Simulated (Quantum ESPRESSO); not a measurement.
# Neighbours in SrIr₂, shell by shell

SrIr₂, cubic, space group Fd3̄m (No. 227); a = 7.575 Å. The picture shows the structure after relaxing cell and atoms with PBEsol with D3(BJ) dispersion in Quantum ESPRESSO.

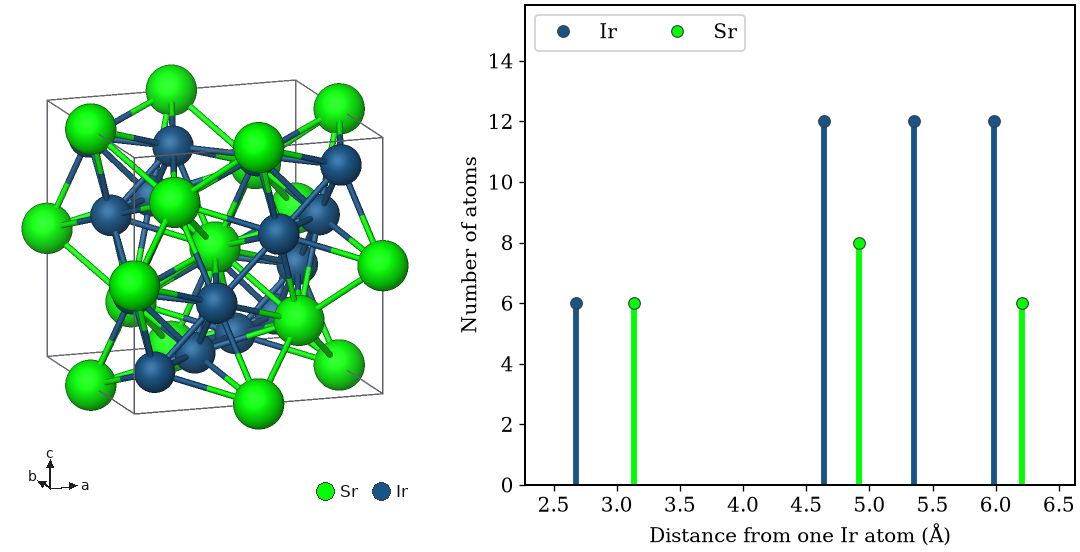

Counting outward from one Ir, the atoms come in shells: 6 Ir at 2.68 Å, 6 Sr at 3.14 Å, 12 Ir at 4.64 Å and 8 Sr at 4.92 Å. These are the distances at which a pair distribution function of the crystal peaks. The nearest atoms are Ir themselves.

| distance (Å) | element | atoms |
| --- | --- | --- |
| 2.678 | Ir | 6 |
| 3.141 | Sr | 6 |
| 4.639 | Ir | 12 |
| 4.920 | Sr | 8 |
| 5.357 | Ir | 12 |
| 5.989 | Ir | 12 |
| 6.209 | Sr | 6 |

Measured cost: 2.5 min on 4 MPI ranks of Arm Neoverse V2, shared host (Quantum ESPRESSO's pw.x, cell relaxation, PBEsol+D3(BJ), SrIr2, 6 atoms, k-mesh 6×6×6, cutoff 612.3 eV).

[This study's Quantum ESPRESSO runs used version 7.5.]
